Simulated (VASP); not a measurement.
# Cl on the Cs site in Cs2LiYCl6, part 6 of 9

How easily does Cl on the Cs site form in Cs2LiYCl6? The host is relaxed first, then a supercell is run with and without the defect. The start is a cell from a database of measured crystal structures.

VASP 6.6.1, plane waves and PAW; the level of theory is named at each step.

So far. Step 7 (Reference Cs): The run ended after 5 ionic steps, 0.016 eV below its first step, once forces and stress met EDIFFG = -0.02. Step 7 (Reference Cs): Energy at zero smearing: -0.97805 eV.

## 8. Relaxing the defect

This step: LDA; plane waves and PAW (Cl, Cs_sv, Y_sv, Li) (VASP 6.6.1).

System of this step: Cs15Li8Y8Cl49. The cell holds 80 atoms: 49 Cl, 15 Cs, 8 Y and 8 Li. Cell: a = 14.329 Å, b = 14.329 Å, c = 14.329 Å, α = 60.0°, β = 60.0°, γ = 60.0°. It derives from Cs2LiYCl6. Nearest the centre at fractional (0.375, 0.375, 0.375): Cl1 at 0.02 Å, Cl3 at 3.58 Å, Cl30 at 3.58 Å, Cl14 at 3.58 Å, Cl20 at 3.58 Å, Cl12 at 3.58 Å, Cl38 at 3.58 Å, Cl35 at 3.58 Å.

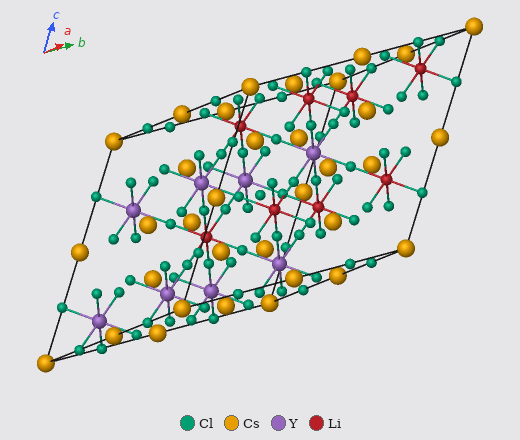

The cell of this step (chlorine teal, caesium orange, yttrium purple, lithium red). Some periodic images of atoms are drawn too.

Atoms within 3.3 Å of the defect's centre start slightly displaced, with symmetry off, so that a distortion can develop. The atoms relax at the host's fixed cell.

Contents of INCAR:

```
SYSTEM = Cs15Li8Y8Cl49
PREC = Normal
ENCUT = 300
EDIFF = 1E-05
NELM = 120
ISMEAR = 0
SIGMA = 0.05
LREAL = Auto
ALGO = Fast
GGA = CA
LORBIT = 11
LWAVE = True
LCHARG = .TRUE.
IBRION = 2
NSW = 50
ISIF = 2
EDIFFG = -0.03
POTIM = 0.4
MAXMIX = 40
ISYM = 0
```

Contents of POSCAR:

```
Cs15Li8Y8Cl49
1.0
    0.0000000000     10.1317993904     10.1317993904
   10.1317993904      0.0000000000     10.1317993904
   10.1317993904     10.1317993904      0.0000000000
Cl Cs Y Li
49 15 8 8
Direct
    0.3755664200      0.3763298600      0.3740424200
    0.3725490500      0.3725490500      0.1274509500
    0.3725490500      0.3725490500      0.6274509500
    0.3725490500      0.8725490500      0.1274509500
    0.3725490500      0.8725490500      0.6274509500
    0.8725490500      0.3725490500      0.1274509500
    0.8725490500      0.3725490500      0.6274509500
    0.8725490500      0.8725490500      0.1274509500
    0.8725490500      0.8725490500      0.6274509500
    0.1274509500      0.1274509500      0.3725490500
    0.1274509500      0.1274509500      0.8725490500
    0.1274509500      0.6274509500      0.3725490500
    0.1274509500      0.6274509500      0.8725490500
    0.6274509500      0.1274509500      0.3725490500
    0.6274509500      0.1274509500      0.8725490500
    0.6274509500      0.6274509500      0.3725490500
    0.6274509500      0.6274509500      0.8725490500
    0.3725490500      0.1274509500      0.3725490500
    0.3725490500      0.1274509500      0.8725490500
    0.3725490500      0.6274509500      0.3725490500
    0.3725490500      0.6274509500      0.8725490500
    0.8725490500      0.1274509500      0.3725490500
    0.8725490500      0.1274509500      0.8725490500
    0.8725490500      0.6274509500      0.3725490500
    0.8725490500      0.6274509500      0.8725490500
    0.1274509500      0.3725490500      0.3725490500
    0.1274509500      0.3725490500      0.8725490500
    0.1274509500      0.8725490500      0.3725490500
    0.1274509500      0.8725490500      0.8725490500
    0.6274509500      0.3725490500      0.3725490500
    0.6274509500      0.3725490500      0.8725490500
    0.6274509500      0.8725490500      0.3725490500
    0.6274509500      0.8725490500      0.8725490500
    0.1274509500      0.3725490500      0.1274509500
    0.1274509500      0.3725490500      0.6274509500
    0.1274509500      0.8725490500      0.1274509500
    0.1274509500      0.8725490500      0.6274509500
    0.6274509500      0.3725490500      0.1274509500
    0.6274509500      0.3725490500      0.6274509500
    0.6274509500      0.8725490500      0.1274509500
    0.6274509500      0.8725490500      0.6274509500
    0.3725490500      0.1274509500      0.1274509500
    0.3725490500      0.1274509500      0.6274509500
    0.3725490500      0.6274509500      0.1274509500
    0.3725490500      0.6274509500      0.6274509500
    0.8725490500      0.1274509500      0.1274509500
    0.8725490500      0.1274509500      0.6274509500
    0.8725490500      0.6274509500      0.1274509500
    0.8725490500      0.6274509500      0.6274509500
    0.3750000000      0.3750000000      0.8750000000
    0.3750000000      0.8750000000      0.3750000000
    0.3750000000      0.8750000000      0.8750000000
    0.8750000000      0.3750000000      0.3750000000
    0.8750000000      0.3750000000      0.8750000000
    0.8750000000      0.8750000000      0.3750000000
    0.8750000000      0.8750000000      0.8750000000
    0.1250000000      0.1250000000      0.1250000000
    0.1250000000      0.1250000000      0.6250000000
    0.1250000000      0.6250000000      0.1250000000
    0.1250000000      0.6250000000      0.6250000000
    0.6250000000      0.1250000000      0.1250000000
    0.6250000000      0.1250000000      0.6250000000
    0.6250000000      0.6250000000      0.1250000000
    0.6250000000      0.6250000000      0.6250000000
    0.0000000000      0.0000000000      0.0000000000
    0.0000000000      0.0000000000      0.5000000000
    0.0000000000      0.5000000000      0.0000000000
    0.0000000000      0.5000000000      0.5000000000
    0.5000000000      0.0000000000      0.0000000000
    0.5000000000      0.0000000000      0.5000000000
    0.5000000000      0.5000000000      0.0000000000
    0.5000000000      0.5000000000      0.5000000000
    0.2500000000      0.2500000000      0.2500000000
    0.2500000000      0.2500000000      0.7500000000
    0.2500000000      0.7500000000      0.2500000000
    0.2500000000      0.7500000000      0.7500000000
    0.7500000000      0.2500000000      0.2500000000
    0.7500000000      0.2500000000      0.7500000000
    0.7500000000      0.7500000000      0.2500000000
    0.7500000000      0.7500000000      0.7500000000
```

Contents of KPOINTS:

```
Automatic mesh
0
Gamma
1 1 1
0 0 0
```

Potentials, in the order of the species: Cl, Cs_sv, Y_sv and Li (LDA family, release 64).

Started as:

```sh
> export OMP_NUM_THREADS=5
> mpirun -np 1 vasp_gam
```

The program printed:

```text
[banner, memory and clock lines left out]
running    1 mpi-ranks, on    1 nodes
 distrk:  each k-point on    1 cores,    1 groups
 distr:  one band on    1 cores,    1 groups
 Offloading initialized ...    1 GPUs detected
 POSCAR found type information on POSCAR ClCsY Li
 POSCAR found :  4 types and      80 ions
 LDA part: xc-table for (Slater(with rela. corr.)+CA(PZ))
 , standard interpolation
 POSCAR, INCAR and KPOINTS ok, starting setup
 FFT: planning ... GRIDC
 FFT: planning ... GRID_SOFT
 FFT: planning ... GRID
 WAVECAR not read
 entering main loop
       N       E                     dE             d eps       ncg     rms          rms(c)
DAV:   1     0.529398610116E+04    0.52940E+04   -0.20826E+05   688   0.102E+03
DAV:   2     0.332932968827E+03   -0.49611E+04   -0.47540E+04  1040   0.287E+02
DAV:   3    -0.352022602761E+03   -0.68496E+03   -0.68026E+03   800   0.111E+02
DAV:   4    -0.379546767727E+03   -0.27524E+02   -0.27470E+02   872   0.230E+01
DAV:   5    -0.380847703968E+03   -0.13009E+01   -0.13005E+01  1072   0.427E+00    0.925E+01
RMM:   6    -0.367509707519E+03    0.13338E+02   -0.31283E+01   715   0.574E+00    0.684E+01
RMM:   7    -0.373251157800E+03   -0.57415E+01   -0.40882E+01   759   0.569E+00    0.302E+01
RMM:   8    -0.366831868237E+03    0.64193E+01   -0.21609E+01   795   0.375E+00    0.101E+01
RMM:   9    -0.365363705541E+03    0.14682E+01   -0.47384E+00   736   0.241E+00    0.282E+00
RMM:  10    -0.365313964941E+03    0.49741E-01   -0.62731E-01   786   0.953E-01    0.197E+00
RMM:  11    -0.365382076663E+03   -0.68112E-01   -0.24028E-01   896   0.481E-01    0.192E+00
RMM:  12    -0.365307941493E+03    0.74135E-01   -0.89270E-02   983   0.278E-01    0.107E+00
RMM:  13    -0.365319237304E+03   -0.11296E-01   -0.52259E-02  1052   0.194E-01    0.151E+00
RMM:  14    -0.365303948289E+03    0.15289E-01   -0.28200E-02   939   0.195E-01    0.519E-01
RMM:  15    -0.365302972036E+03    0.97625E-03   -0.63321E-03   994   0.103E-01    0.439E-01
RMM:  16    -0.365301805251E+03    0.11668E-02   -0.30968E-03  1138   0.586E-02    0.206E-01
RMM:  17    -0.365301473966E+03    0.33128E-03   -0.11403E-03  1149   0.308E-02    0.798E-02
RMM:  18    -0.365301393939E+03    0.80027E-04   -0.42117E-04  1047   0.197E-02    0.653E-02
RMM:  19    -0.365301328855E+03    0.65084E-04   -0.21388E-04  1009   0.145E-02    0.578E-02
RMM:  20    -0.365301364462E+03   -0.35607E-04   -0.11298E-04   899   0.107E-02    0.751E-02
RMM:  21    -0.365301312412E+03    0.52050E-04   -0.89239E-05   700   0.822E-03    0.363E-02
RMM:  22    -0.365301302379E+03    0.10032E-04   -0.33686E-05   569   0.608E-03    0.214E-02
RMM:  23    -0.365301301406E+03    0.97359E-06   -0.46720E-06   436   0.405E-03
   1 F= -.36530130E+03 E0= -.36525851E+03  d E =-.365301E+03
 curvature:   0.00 expect dE= 0.000E+00 dE for cont linesearch  0.000E+00
 trial: gam= 0.00000 g(F)=  0.192E-01 g(S)=  0.000E+00 ort = 0.000E+00 (trialstep = 0.100E+01)
 search vector abs. value=  0.192E-01
 bond charge predicted
       N       E                     dE             d eps       ncg     rms          rms(c)
DAV:   1    -0.365309386406E+03   -0.80840E-02   -0.11162E+00   784   0.152E+00    0.613E-01
RMM:   2    -0.365319626792E+03   -0.10240E-01   -0.86173E-02   718   0.326E-01    0.708E-01
RMM:   3    -0.365317832134E+03    0.17947E-02   -0.76016E-03   802   0.117E-01    0.311E-01
RMM:   4    -0.365318065346E+03   -0.23321E-03   -0.18849E-03   753   0.535E-02    0.362E-01
RMM:   5    -0.365317169240E+03    0.89611E-03   -0.97474E-04   810   0.357E-02    0.141E-01
RMM:   6    -0.365317194478E+03   -0.25238E-04   -0.24510E-04   880   0.166E-02    0.144E-01
RMM:   7    -0.365316992257E+03    0.20222E-03   -0.81092E-05   672   0.909E-03    0.568E-02
RMM:   8    -0.365316956500E+03    0.35757E-04   -0.77535E-05   662   0.870E-03    0.103E-02
RMM:   9    -0.365316959810E+03   -0.33107E-05   -0.17039E-05   449   0.494E-03
   2 F= -.36531696E+03 E0= -.36527301E+03  d E =-.156584E-01
[... from here on, the cycles between the ionic steps are left out ...]
   3 F= -.36532597E+03 E0= -.36528081E+03  d E =-.246688E-01
   4 F= -.36532643E+03 E0= -.36528088E+03  d E =-.251314E-01
   5 F= -.36533603E+03 E0= -.36529004E+03  d E =-.959689E-02
   6 F= -.36534763E+03 E0= -.36530060E+03  d E =-.212013E-01
[...]
WARNING in EDDRMM: call to ZHEGV failed, returncode =   6  3     92
   7 F= -.36534915E+03 E0= -.36530085E+03  d E =-.227164E-01
   8 F= -.36535214E+03 E0= -.36530460E+03  d E =-.257075E-01
   9 F= -.36535738E+03 E0= -.36530954E+03  d E =-.524337E-02
  10 F= -.36535742E+03 E0= -.36530947E+03  d E =-.528200E-02
 curvature:  -1.72 expect dE=-0.114E-02 dE for cont linesearch -0.774E-06
 trial: gam= 0.15527 g(F)=  0.664E-03 g(S)=  0.000E+00 ort = 0.594E-04 (trialstep = 0.227E+01)
 search vector abs. value=  0.871E-03
 bond charge predicted
       N       E                     dE             d eps       ncg     rms          rms(c)
DAV:   1    -0.365357501541E+03   -0.81057E-04   -0.29541E-01   752   0.733E-01    0.623E-01
RMM:   2    -0.365360203696E+03   -0.27022E-02   -0.16606E-02   702   0.188E-01    0.117E+00
RMM:   3    -0.365359143458E+03    0.10602E-02   -0.19201E-03   745   0.707E-02    0.799E-01
RMM:   4    -0.365358384327E+03    0.75913E-03   -0.10277E-03   704   0.438E-02    0.470E-01
RMM:   5    -0.365358329395E+03    0.54932E-04   -0.70413E-04   725   0.322E-02    0.341E-01
RMM:   6    -0.365358372140E+03   -0.42745E-04   -0.10443E-04   749   0.145E-02    0.348E-01
RMM:   7    -0.365358423654E+03   -0.51514E-04   -0.58060E-05   633   0.938E-03    0.410E-01
WARNING in EDDRMM: call to ZHEGV failed, returncode =   6  3    171
RMM:   8    -0.365358442128E+03   -0.18474E-04   -0.34642E-05   532   0.745E-03    0.432E-01
RMM:   9    -0.365358635154E+03   -0.19303E-03   -0.43619E-04   932   0.218E-02    0.410E-01
RMM:  10    -0.365358378587E+03    0.25657E-03   -0.23011E-04   800   0.182E-02    0.206E-01
RMM:  11    -0.365358289734E+03    0.88852E-04   -0.36622E-04   902   0.228E-02    0.143E-01
RMM:  12    -0.365358262180E+03    0.27554E-04   -0.10872E-04   723   0.112E-02    0.178E-01
RMM:  13    -0.365358251308E+03    0.10872E-04   -0.16573E-05   408   0.505E-03    0.177E-01
RMM:  14    -0.365358214495E+03    0.36813E-04   -0.15686E-04   749   0.138E-02    0.383E-02
RMM:  15    -0.365358212557E+03    0.19380E-05   -0.12609E-05   404   0.446E-03
  11 F= -.36535821E+03 E0= -.36530976E+03  d E =-.790220E-03
 trial-energy change:   -0.000790  1 .order   -0.001169   -0.001525   -0.000813
 step:   4.8546(harm=  4.8546)  dis= 0.00430  next Energy=  -365.359056 (dE=-0.163E-02)
 reached required accuracy - stopping structural energy minimisation
 writing wavefunctions
```

Run time: 9.5 min. Hardware: 1 × NVIDIA H100 80GB HBM3, 81559 MiB with 1 MPI rank of AMD EPYC 7R13 (Zen 3), card shared with another run, shared host; peak memory 2 GiB.

Parts of OUTCAR (step 8):

```text
   k-points           NKPTS =      1   k-points in BZ     NKDIM =      1   number of bands    NBANDS=    344

   NELECT =     574.0000    total number of electrons

 E-fermi :   0.2167

 k-point     1 :       0.0000    0.0000    0.0000
  band No.  band energies     occupation
    ...
    284       0.1573      1.90728
    285       0.1574      1.90665
    286       0.1958      1.44599
    287       0.1958      1.44504
    288       0.1959      1.44300
    289       4.8521      0.00000
    290       4.8522      0.00000
    291       4.8524      0.00000
    292       5.0169      0.00000
    293       5.0169      0.00000
    ...

  Total       -2.1688897     -2.1742423     -2.1670067      0.0246800      0.0216095      0.0211209
  in kB       -1.6705455     -1.6746683     -1.6690952      0.0190093      0.0166443      0.0162680
  external PRESSURE =      -1.6714363 kB  Pullay stress =       0.0000000 kB

 POSITION                                       TOTAL-FORCE (eV/Angst)
 -----------------------------------------------------------------------------------
      7.60470      7.59266      7.62574         0.004153     -0.004538      0.016465
      5.04291      5.04265      7.53157        -0.010318     -0.010432      0.008261
     10.15509     10.15484      7.53155         0.010583      0.010378      0.008250
     10.13499      5.06268     12.61976         0.002924     -0.002959      0.002575
     15.19657     10.13294     12.63409         0.003086     -0.003037     -0.010968
      5.06255     10.13515     12.61985        -0.003217      0.002969      0.002016
     10.13278     15.19670     12.63401        -0.003397      0.003449     -0.010845
     10.13156     10.13168     17.68042         0.002085      0.002078      0.008618
     15.19781     15.19796     17.68038        -0.002073     -0.002050      0.008747
      5.06224      5.06219      2.57765        -0.003324     -0.003354     -0.002057
     10.13552     10.13550      2.57768         0.003407      0.003367     -0.002187
     10.15427      5.04342      7.66640         0.009447     -0.009498     -0.008805
     15.19781     10.13169      7.64916        -0.001992      0.001972     -0.008583
      5.04246     10.15523      7.66631        -0.010936      0.010890     -0.009072
     10.13165     15.19786      7.64910         0.001841     -0.001844     -0.008423
     10.13228     10.13214     12.69502        -0.002392     -0.002672      0.011094
     15.19735     15.19722     12.69504         0.002737      0.002468      0.011085
      5.04127      7.53145      5.04170        -0.011274      0.009559     -0.011091
     10.13551     12.61998      5.06238         0.003509      0.002158     -0.003261
     10.15342      7.53145     10.15389         0.008070      0.007959      0.008445
     15.19743     12.63410     10.13240         0.002878     -0.010942     -0.002820
      5.06257     12.61989     10.13531        -0.002803      0.002365      0.003047
     10.13169     17.68042     10.13155         0.001854      0.008150      0.001918
     10.13277     12.63441     15.19712        -0.002454     -0.011214      0.003037
[...]
-----------------------------------------------------------------------------------
    total drift:                                0.001011     -0.002228      0.006786

  FREE ENERGIE OF THE ION-ELECTRON SYSTEM (eV)
  ---------------------------------------------------
  free  energy   TOTEN  =      -365.3582125571 eV

  energy  without entropy=     -365.2613028838  energy(sigma->0) =     -365.30975772

[... 5 parts as in an earlier step ...]

[... 4 further parts left out ...]
```

Step by step:

| step | energy less that of the first step (eV) | largest force (eV/Å) |
| --- | --- | --- |
| 1 | 0.0000 | 0.3020 |
| 2 | -0.0157 | 0.1742 |
| 3 | -0.0247 | 0.0911 |
| 4 | -0.0251 | 0.1014 |
| 5 | -0.0347 | 0.0797 |
| 6 | -0.0463 | 0.0524 |
| 7 | -0.0478 | 0.1543 |
| 8 | -0.0508 | 0.1072 |
| 9 | -0.0561 | 0.0420 |
| 10 | -0.0561 | 0.0323 |
| 11 | -0.0569 | 0.0189 |

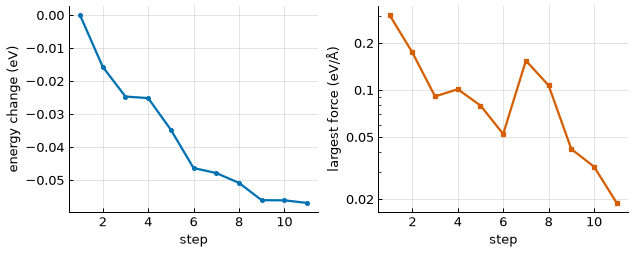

Energy and largest force along the relaxation.

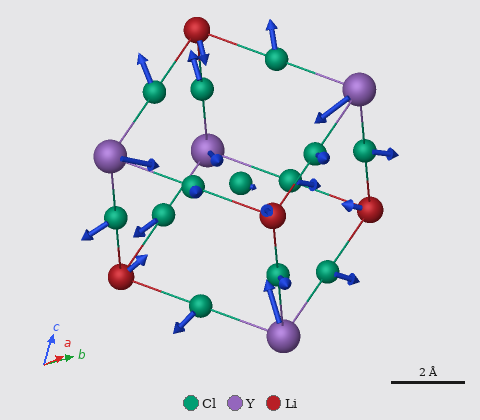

Displacements in the relaxation near the centre, exaggerated; the longest in the cell stands for 0.06 Å.

The atoms that moved most (Å):

| atom | dx | dy | dz | length |
| --- | --- | --- | --- | --- |
| Y70 | 0.032 | -0.032 | 0.032 | 0.056 |
| Y68 | -0.032 | 0.032 | 0.031 | 0.055 |
| Y72 | -0.031 | -0.031 | -0.032 | 0.054 |
| Y71 | 0.031 | 0.031 | -0.032 | 0.054 |
| Cl18 | -0.025 | -0.018 | -0.024 | 0.039 |
| Cl43 | 0.018 | 0.025 | -0.024 | 0.039 |
| Cl26 | -0.018 | -0.024 | -0.024 | 0.038 |
| Cl35 | 0.024 | 0.018 | -0.024 | 0.038 |

Numbers from this step:

- electronic cycles: 112
- electrons: 574
- free energy (TOTEN): -365.3582 eV
- energy at zero smearing: -365.3098 eV
- Fermi energy: 0.2167 eV

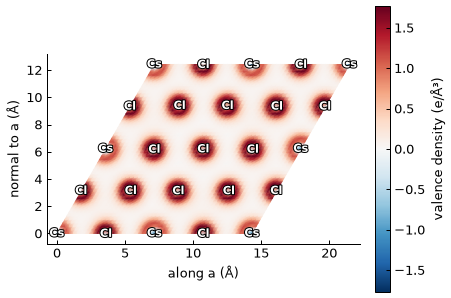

Valence density in the ac plane at fractional y = 0.375, through the centre, with atoms of Cl and Cs within 0.45 Å of it. It is the smooth field of the valence electrons, not physical close to the nuclei.

The run ended after 11 ionic steps, 0.057 eV below its first step, once the forces on the free atoms met EDIFFG = -0.03.

The 12 first neighbours (Cl) lie 3.58 Å from the site in the perfect crystal and 3.62 Å on average after the relaxation (+0.9 %).

Levels at the Fermi energy are partly filled: the carrier is shared among close levels or spread over a band.

(Continued in part 7 of 9.)

[Lines on the potential files, build, host, timing and source positions are cut from VASP's logs without a mark.]

[Logs are printed without paths, hosts, clocks, repeated set-up lines and the standing remarks that a program may print on its own settings, such as how far it seeks lower states.]

[Hosts, paths, dates, database ids (printed as entryN), source tags and the programs' standing remarks are cut or masked in the printed files.]

[Runs that stopped without an error message from VASP are left out.]

[In band tables of VASP the shares of atoms and orbitals are scaled to a sum of 1 inside the atoms' spheres.]
